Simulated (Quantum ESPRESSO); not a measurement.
## EuSe: the choice of smearing

Two starts of EuSe are run at each rung of the smearing.

Calculated with Quantum ESPRESSO 7.5; PBE; plane waves with SSSP 1.3 efficiency PBE potentials, no spin-orbit coupling (settings of the first rung).

## (1) Starting point

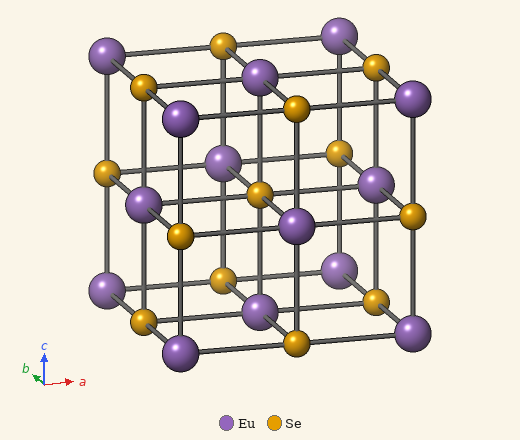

The cell as given, slightly off an axis (europium purple, selenium orange). This picture shows the conventional cell, with its axes. Some periodic images of atoms are drawn too.

The cell comes from the Crystallography Open Database.

## (2) Rung 1, start ferro +

pw.in

```
&CONTROL
  calculation = 'scf'
  prefix = 'pwscf'
  outdir = './tmp'
  pseudo_dir = './pseudo'
  disk_io = 'nowf'
/
&SYSTEM
  ibrav = 0
  celldm(1) = 8
  nat = 2
  ntyp = 2
  ecutwfc = 50
  ecutrho = 400
  nbnd = 22
  occupations = 'smearing'
  smearing = 'fd'
  degauss = 0.02204959
  nspin = 2
  starting_magnetization(1) = 0.4118
  starting_magnetization(2) = 0
/
&ELECTRONS
  conv_thr = 4d-09
  electron_maxstep = 150
  mixing_beta = 0.3
/
ATOMIC_SPECIES
Eu    151.9640 Eu.paw.z_17.atompaw.wentzcovitch.v1.2.upf
Se     78.9710 Se_pbe_v1.uspp.F.UPF
CELL_PARAMETERS alat
   0.0000000000000    0.7312059023474    0.7312059023474
   0.7312059023474    0.0000000000000    0.7312059023474
   0.7312059023474    0.7312059023474    0.0000000000000
ATOMIC_POSITIONS crystal
Eu      0.0000000000    0.0000000000    0.0000000000
Se      0.5000000000    0.5000000000    0.5000000000
K_POINTS automatic
6 6 6 0 0 0
```

Launch:

```sh
$ OMP_NUM_THREADS=1 mpirun -n 2 pw.x -nk 2 -in pw.in > pw.out
```

Log:

```text
Program PWSCF v.7.5 starts

     file Eu.paw.z_17.atompaw.wentzcovitch.v1.2.upf: wavefunction(s)  6S 0P 5D 0D 4F 0F renormalized
     Message from routine setup:
     using ibrav=0 with symmetry is DISCOURAGED, use correct ibrav instead

     K-points division:     npool     =       2
     Subspace diagonalization in iterative solution of the eigenvalue problem:

     bravais-lattice index     =            0
     lattice parameter (alat)  =       8.0000  a.u.
     unit-cell volume          =     400.3308 (a.u.)^3
     number of atoms/cell      =            2
     number of atomic types    =            2
     number of electrons       =        23.00
     number of Kohn-Sham states=           22
     kinetic-energy cutoff     =      50.0000  Ry
     charge density cutoff     =     400.0000  Ry
     scf convergence threshold =      4.0E-09
     mixing beta               =       0.3000
     number of iterations used =            8  plain     mixing
     Exchange-correlation= SLA  PW   PBE  PBE
                           (   1   4   3   4   0   0   0)

     celldm(1)=   8.000000  celldm(2)=   0.000000  celldm(3)=   0.000000
     celldm(4)=   0.000000  celldm(5)=   0.000000  celldm(6)=   0.000000

     crystal axes: (cart. coord. in units of alat)
               a(1) = (   0.000000   0.731206   0.731206 )
               a(2) = (   0.731206   0.000000   0.731206 )
               a(3) = (   0.731206   0.731206   0.000000 )

     reciprocal axes: (cart. coord. in units 2 pi/alat)
               b(1) = ( -0.683802  0.683802  0.683802 )
               b(2) = (  0.683802 -0.683802  0.683802 )
               b(3) = (  0.683802  0.683802 -0.683802 )

     PseudoPot. # 1 for Eu read from file:
     Eu.paw.z_17.atompaw.wentzcovitch.v1.2.upf
     Pseudo is Projector augmented-wave + core cor, Zval = 17.0

     PseudoPot. # 2 for Se read from file:
     Se_pbe_v1.uspp.F.UPF
     Pseudo is Ultrasoft + core correction, Zval =  6.0

     atomic species   valence    mass     pseudopotential
     Eu               17.00   151.96400     Eu( 1.00)
     Se                6.00    78.97100     Se( 1.00)

     Starting magnetic structure
     atomic species   magnetization
     Eu              0.412
     Se              0.000

     48 Sym. Ops., with inversion, found

   Cartesian axes

     site n.     atom                  positions (alat units)
         1        Eu     tau(   1) = (   0.0000000   0.0000000   0.0000000  )
         2        Se     tau(   2) = (   0.7312059   0.7312059   0.7312059  )

     number of k points=    16  Fermi-Dirac smearing, width (Ry)=  0.0220
                       cart. coord. in units 2pi/alat
        k(    1) = (   0.0000000   0.0000000   0.0000000), wk =   0.0046296
        k(    2) = (   0.1139670   0.1139670  -0.1139670), wk =   0.0370370
        k(    3) = (   0.2279340   0.2279340  -0.2279340), wk =   0.0370370
        k(    4) = (  -0.3419010  -0.3419010   0.3419010), wk =   0.0185185
        k(    5) = (   0.2279340   0.0000000  -0.0000000), wk =   0.0277778
        [... 11 further k-points ...]

     Dense  grid:    54097 G-vectors     FFT dimensions: (  54,  54,  54)

     Smooth grid:    19195 G-vectors     FFT dimensions: (  40,  40,  40)

     Generating pointlists ...
     new r_m :   0.3016 (alat units)  2.4130 (a.u.) for type    1
     new r_m :   0.3016 (alat units)  2.4130 (a.u.) for type    2

     Initial potential from superposition of free atoms

     starting charge      22.9952, renormalised to      23.0000
     Starting wfcs are   36 randomized atomic wfcs
     Checking if some PAW data can be deallocated...

     Self-consistent Calculation

     iteration #  1     ecut=    50.00 Ry     beta= 0.30
     Davidson diagonalization with overlap
     ethr =  1.00E-02,  avg # of iterations =  6.0

     total energy              =    -686.14101603 Ry
     estimated scf accuracy    <       0.67311053 Ry

     total magnetization       =     6.84 Bohr mag/cell
     absolute magnetization    =     7.01 Bohr mag/cell

     iteration #  2     ecut=    50.00 Ry     beta= 0.30
     Davidson diagonalization with overlap
     ethr =  2.93E-03,  avg # of iterations =  2.7

     total energy              =    -686.22643243 Ry
     estimated scf accuracy    <       0.60646035 Ry

     total magnetization       =     6.40 Bohr mag/cell
     absolute magnetization    =     6.50 Bohr mag/cell

     [... further iterations left out ...]

     iteration # 11     ecut=    50.00 Ry     beta= 0.30
     Davidson diagonalization with overlap
     ethr =  1.54E-09,  avg # of iterations =  3.2

     total energy              =    -686.45763940 Ry
     estimated scf accuracy    <       0.00000005 Ry

     total magnetization       =     6.85 Bohr mag/cell
     absolute magnetization    =     6.97 Bohr mag/cell

     iteration # 12     ecut=    50.00 Ry     beta= 0.30
     Davidson diagonalization with overlap
     ethr =  2.13E-10,  avg # of iterations =  5.8

     Magnetic moment per site  (integrated on atomic sphere of radius R)
     atom   1 (R=0.302)  charge= 14.7548  magn=  6.6804
     atom   2 (R=0.302)  charge=  5.2327  magn= -0.0572

     End of self-consistent calculation

     [... lines left out ...]
     the Fermi energy is     9.9509 ev

!    total energy              =    -686.45763944 Ry
     estimated scf accuracy    <          3.1E-09 Ry
     smearing contrib. (-TS)   =      -0.03317444 Ry
     internal energy E=F+TS    =    -686.42446500 Ry

     The total energy is F=E-TS. E is the sum of the following terms:
     one-electron contribution =     -94.34522346 Ry
     hartree contribution      =      62.18875128 Ry
     xc contribution           =     -51.02489061 Ry
     ewald contribution        =    -146.36657721 Ry
     one-center paw contrib.   =    -456.87652500 Ry

     total magnetization       =     6.85 Bohr mag/cell
     absolute magnetization    =     6.97 Bohr mag/cell

     convergence has been achieved in  12 iterations

=------------------------------------------------------------------------------=
   JOB DONE.
=------------------------------------------------------------------------------=
```

The job ended after 43 s (2 MPI ranks of Arm Neoverse V2, shared host; peak memory 0.66 GiB; 87 s of CPU time).

Spin moment in the atom's sphere by atom:

```
atom  spin moment in the atom's sphere (μB)
 Eu1                                   6.68
 Se2                                  -0.06
```

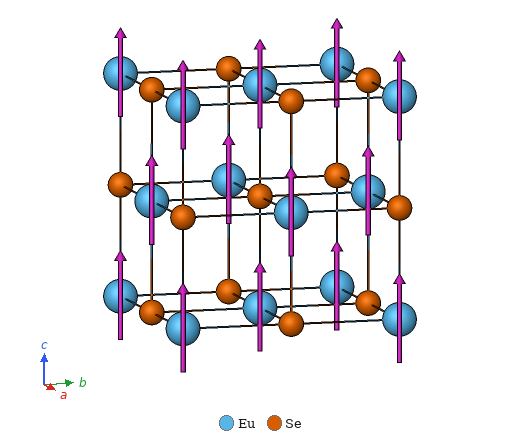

Spin moment in the atom's sphere as arrows, the longest 6.68 μB. Up and down stand for the sign. Arrows give size and sign along the axis of quantisation, drawn up and down the page. Some periodic images of atoms are drawn too.

Read from the output:

```yaml
magnetization: 6.85 μB
final_state: ferromagnetic
```

## (3) Rung 1, start antiferro q=(0,0,1/2) +-

The wavevector q is in fractions of the reciprocal vectors of the crystal's primitive cell, as the cells of these inputs are built from it; moments change sign between cells as cos(2π q·R).

pw.in

```
&CONTROL
  calculation = 'scf'
  prefix = 'pwscf'
  outdir = './tmp'
  pseudo_dir = './pseudo'
  disk_io = 'nowf'
/
&SYSTEM
  ibrav = 0
  celldm(1) = 8
  nat = 4
  ntyp = 3
  ecutwfc = 50
  ecutrho = 400
  nbnd = 32
  occupations = 'smearing'
  smearing = 'fd'
  degauss = 0.02204959
  nspin = 2
  starting_magnetization(1) = 0.4118
  starting_magnetization(2) = -0.4118
  starting_magnetization(3) = 0
/
&ELECTRONS
  conv_thr = 8d-09
  electron_maxstep = 150
  mixing_beta = 0.3
/
ATOMIC_SPECIES
Eu1   151.9640 Eu.paw.z_17.atompaw.wentzcovitch.v1.2.upf
Eu2   151.9640 Eu.paw.z_17.atompaw.wentzcovitch.v1.2.upf
Se     78.9710 Se_pbe_v1.uspp.F.UPF
CELL_PARAMETERS alat
   0.0000000000000    0.7312059023474    0.7312059023474
   0.7312059023474    0.0000000000000    0.7312059023474
   1.4624118046948    1.4624118046948    0.0000000000000
ATOMIC_POSITIONS crystal
Eu1     0.0000000000    0.0000000000    0.0000000000
Eu2     0.0000000000    0.0000000000    0.5000000000
Se      0.5000000000    0.5000000000    0.2500000000
Se      0.5000000000    0.5000000000    0.7500000000
K_POINTS automatic
6 6 3 0 0 0
```

Log:

```text
     [... lines left out ...]
Program PWSCF v.7.5 starts
     [... lines left out ...]
     number of atoms/cell      =            4
     [... lines left out ...]
     number of electrons       =        46.00
     number of Kohn-Sham states=           32
     kinetic-energy cutoff     =      50.0000  Ry
     charge density cutoff     =     400.0000  Ry
     scf convergence threshold =      8.0E-09
     [... lines left out ...]
     12 Sym. Ops., with inversion, found
     [... lines left out ...]
     number of k points=    16  Fermi-Dirac smearing, width (Ry)=  0.0220
     [... lines left out ...]
     iteration # 20     ecut=    50.00 Ry     beta= 0.30
     [... lines left out ...]
     Magnetic moment per site  (integrated on atomic sphere of radius R)
     atom   1 (R=0.302)  charge= 14.7538  magn=  6.6655
     atom   2 (R=0.302)  charge= 14.7538  magn= -6.6654
     atom   3 (R=0.302)  charge=  5.2320  magn= -0.0000
     atom   4 (R=0.302)  charge=  5.2320  magn= -0.0000
     [... lines left out ...]
     the Fermi energy is     9.9405 ev
!    total energy              =   -1372.91432768 Ry
     estimated scf accuracy    <          3.0E-09 Ry
     smearing contrib. (-TS)   =      -0.06859089 Ry
     [... lines left out ...]
     total magnetization       =     0.00 Bohr mag/cell
     absolute magnetization    =    13.76 Bohr mag/cell
     convergence has been achieved in  20 iterations
```

Elapsed: 4.2 min, on 2 MPI ranks; peak memory 1.3 GiB; 8.3 min of CPU time.

Spin moment in the atom's sphere by atom:

```
atom  spin moment in the atom's sphere (μB)
 Eu1                                   6.67
 Eu2                                  -6.67
 Se3                                   0.00
 Se4                                   0.00
```

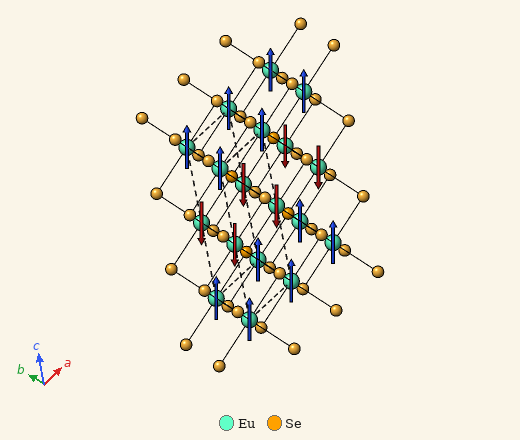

Spin moment in the atom's sphere as arrows, the longest 6.67 μB. Up and down stand for the sign. Arrows give size and sign along the axis of quantisation, drawn up and down the page. The two directions have two colours. 2×1×1 cells are drawn. Some periodic images of atoms are drawn too.

Read from the output:

```yaml
magnetization: 0 μB
final_state: antiferromagnetic
```

## (4) Rung 2, start ferro +

pw.in

```
&CONTROL
  calculation = 'scf'
  prefix = 'pwscf'
  outdir = './tmp'
  pseudo_dir = './pseudo'
  disk_io = 'nowf'
/
&SYSTEM
  ibrav = 0
  celldm(1) = 8
  nat = 2
  ntyp = 2
  ecutwfc = 50
  ecutrho = 400
  nbnd = 22
  occupations = 'smearing'
  smearing = 'fd'
  degauss = 0.00734986
  nspin = 2
  starting_magnetization(1) = 0.4118
  starting_magnetization(2) = 0
/
&ELECTRONS
  conv_thr = 4d-09
  electron_maxstep = 150
  mixing_beta = 0.3
/
ATOMIC_SPECIES
Eu    151.9640 Eu.paw.z_17.atompaw.wentzcovitch.v1.2.upf
Se     78.9710 Se_pbe_v1.uspp.F.UPF
CELL_PARAMETERS alat
   0.0000000000000    0.7312059023474    0.7312059023474
   0.7312059023474    0.0000000000000    0.7312059023474
   0.7312059023474    0.7312059023474    0.0000000000000
ATOMIC_POSITIONS crystal
Eu      0.0000000000    0.0000000000    0.0000000000
Se      0.5000000000    0.5000000000    0.5000000000
K_POINTS automatic
6 6 6 0 0 0
```

Log:

```text
     [... lines left out ...]
Program PWSCF v.7.5 starts
     [... lines left out ...]
     number of atoms/cell      =            2
     [... lines left out ...]
     number of electrons       =        23.00
     number of Kohn-Sham states=           22
     kinetic-energy cutoff     =      50.0000  Ry
     charge density cutoff     =     400.0000  Ry
     scf convergence threshold =      4.0E-09
     [... lines left out ...]
     48 Sym. Ops., with inversion, found
     [... lines left out ...]
     number of k points=    16  Fermi-Dirac smearing, width (Ry)=  0.0073
     [... lines left out ...]
     iteration # 17     ecut=    50.00 Ry     beta= 0.30
     [... lines left out ...]
     Magnetic moment per site  (integrated on atomic sphere of radius R)
     atom   1 (R=0.302)  charge= 14.7842  magn=  6.7575
     atom   2 (R=0.302)  charge=  5.2361  magn= -0.0618
     [... lines left out ...]
     the Fermi energy is     9.8603 ev
!    total energy              =    -686.44245772 Ry
     estimated scf accuracy    <          7.7E-10 Ry
     smearing contrib. (-TS)   =      -0.00378435 Ry
     [... lines left out ...]
     total magnetization       =     6.96 Bohr mag/cell
     absolute magnetization    =     7.09 Bohr mag/cell
     convergence has been achieved in  17 iterations
```

The job ended after 59 s (2 MPI ranks; peak memory 0.66 GiB; 2 min of CPU time).

This step gave:

```yaml
magnetization: 6.957 μB
final_state: ferromagnetic
largest_moment: 6.758 μB
```

## (5) Rung 2, start antiferro q=(0,0,1/2) +-

pw.in

```
&CONTROL
  calculation = 'scf'
  prefix = 'pwscf'
  outdir = './tmp'
  pseudo_dir = './pseudo'
  disk_io = 'nowf'
/
&SYSTEM
  ibrav = 0
  celldm(1) = 8
  nat = 4
  ntyp = 3
  ecutwfc = 50
  ecutrho = 400
  nbnd = 32
  occupations = 'smearing'
  smearing = 'fd'
  degauss = 0.00734986
  nspin = 2
  starting_magnetization(1) = 0.4118
  starting_magnetization(2) = -0.4118
  starting_magnetization(3) = 0
/
&ELECTRONS
  conv_thr = 8d-09
  electron_maxstep = 150
  mixing_beta = 0.3
/
ATOMIC_SPECIES
Eu1   151.9640 Eu.paw.z_17.atompaw.wentzcovitch.v1.2.upf
Eu2   151.9640 Eu.paw.z_17.atompaw.wentzcovitch.v1.2.upf
Se     78.9710 Se_pbe_v1.uspp.F.UPF
CELL_PARAMETERS alat
   0.0000000000000    0.7312059023474    0.7312059023474
   0.7312059023474    0.0000000000000    0.7312059023474
   1.4624118046948    1.4624118046948    0.0000000000000
ATOMIC_POSITIONS crystal
Eu1     0.0000000000    0.0000000000    0.0000000000
Eu2     0.0000000000    0.0000000000    0.5000000000
Se      0.5000000000    0.5000000000    0.2500000000
Se      0.5000000000    0.5000000000    0.7500000000
K_POINTS automatic
6 6 3 0 0 0
```

Log:

```text
     [... lines left out ...]
Program PWSCF v.7.5 starts
     [... lines left out ...]
     number of atoms/cell      =            4
     [... lines left out ...]
     number of electrons       =        46.00
     number of Kohn-Sham states=           32
     kinetic-energy cutoff     =      50.0000  Ry
     charge density cutoff     =     400.0000  Ry
     scf convergence threshold =      8.0E-09
     [... lines left out ...]
     12 Sym. Ops., with inversion, found
     [... lines left out ...]
     number of k points=    16  Fermi-Dirac smearing, width (Ry)=  0.0073
     [... lines left out ...]
     iteration # 18     ecut=    50.00 Ry     beta= 0.30
     [... lines left out ...]
     Magnetic moment per site  (integrated on atomic sphere of radius R)
     atom   1 (R=0.302)  charge= 14.7840  magn=  6.7331
     atom   2 (R=0.302)  charge= 14.7839  magn= -6.7330
     atom   3 (R=0.302)  charge=  5.2355  magn= -0.0000
     atom   4 (R=0.302)  charge=  5.2355  magn= -0.0000
     [... lines left out ...]
     the Fermi energy is     9.8593 ev
!    total energy              =   -1372.88200601 Ry
     estimated scf accuracy    <          6.7E-09 Ry
     smearing contrib. (-TS)   =      -0.00884675 Ry
     [... lines left out ...]
     total magnetization       =     0.00 Bohr mag/cell
     absolute magnetization    =    13.91 Bohr mag/cell
     convergence has been achieved in  18 iterations
```

It took 4.2 min on 2 MPI ranks; peak memory 1.3 GiB.

This step gave:

| Property | Result |
| --- | --- |
| magnetization | 0 μB |
| final state | antiferromagnetic |
| largest moment | 6.733 μB |

## (6) Rung 3, start ferro +

pw.in

```
&CONTROL
  calculation = 'scf'
  prefix = 'pwscf'
  outdir = './tmp'
  pseudo_dir = './pseudo'
  disk_io = 'nowf'
/
&SYSTEM
  ibrav = 0
  celldm(1) = 8
  nat = 2
  ntyp = 2
  ecutwfc = 50
  ecutrho = 400
  nbnd = 22
  occupations = 'smearing'
  smearing = 'fd'
  degauss = 0.00183747
  nspin = 2
  starting_magnetization(1) = 0.4118
  starting_magnetization(2) = 0
/
&ELECTRONS
  conv_thr = 4d-09
  electron_maxstep = 150
  mixing_beta = 0.3
/
ATOMIC_SPECIES
Eu    151.9640 Eu.paw.z_17.atompaw.wentzcovitch.v1.2.upf
Se     78.9710 Se_pbe_v1.uspp.F.UPF
CELL_PARAMETERS alat
   0.0000000000000    0.7312059023474    0.7312059023474
   0.7312059023474    0.0000000000000    0.7312059023474
   0.7312059023474    0.7312059023474    0.0000000000000
ATOMIC_POSITIONS crystal
Eu      0.0000000000    0.0000000000    0.0000000000
Se      0.5000000000    0.5000000000    0.5000000000
K_POINTS automatic
6 6 6 0 0 0
```

Log:

```text
     [... lines left out ...]
Program PWSCF v.7.5 starts
     [... lines left out ...]
     number of atoms/cell      =            2
     [... lines left out ...]
     number of electrons       =        23.00
     number of Kohn-Sham states=           22
     kinetic-energy cutoff     =      50.0000  Ry
     charge density cutoff     =     400.0000  Ry
     scf convergence threshold =      4.0E-09
     [... lines left out ...]
     48 Sym. Ops., with inversion, found
     [... lines left out ...]
     number of k points=    16  Fermi-Dirac smearing, width (Ry)=  0.0018
     [... lines left out ...]
     iteration # 17     ecut=    50.00 Ry     beta= 0.30
     [... lines left out ...]
     Magnetic moment per site  (integrated on atomic sphere of radius R)
     atom   1 (R=0.302)  charge= 14.7892  magn=  6.7703
     atom   2 (R=0.302)  charge=  5.2359  magn= -0.0650
     [... lines left out ...]
     the Fermi energy is     9.6980 ev
!    total energy              =    -686.44081362 Ry
     estimated scf accuracy    <          3.5E-10 Ry
     smearing contrib. (-TS)   =      -0.00021276 Ry
     [... lines left out ...]
     total magnetization       =     6.98 Bohr mag/cell
     absolute magnetization    =     7.11 Bohr mag/cell
     convergence has been achieved in  17 iterations
```

It took 61 s on 2 MPI ranks; peak memory 0.66 GiB; 2 min of CPU time.

Numbers from this step:

| Item | Value |
| --- | --- |
| magnetization | 6.975 μB |
| final state | ferromagnetic |
| largest moment | 6.770 μB |

(Part 1 of 3 ends here.)

[Logs and program files are shortened in this print: banners, set-up blocks, solver, clock and traceback lines can be left out without a mark of their own.]

[Logs are printed without paths, hosts, clocks, repeated set-up lines and the standing remarks that a program may print on its own settings, such as how far it seeks lower states.]

[Hosts, paths, dates, database ids (printed as entryN), source tags and the programs' standing remarks are cut or masked in the printed files.]

[Where a cell is said to come from a database of computed structures, the database is the Materials Project.]
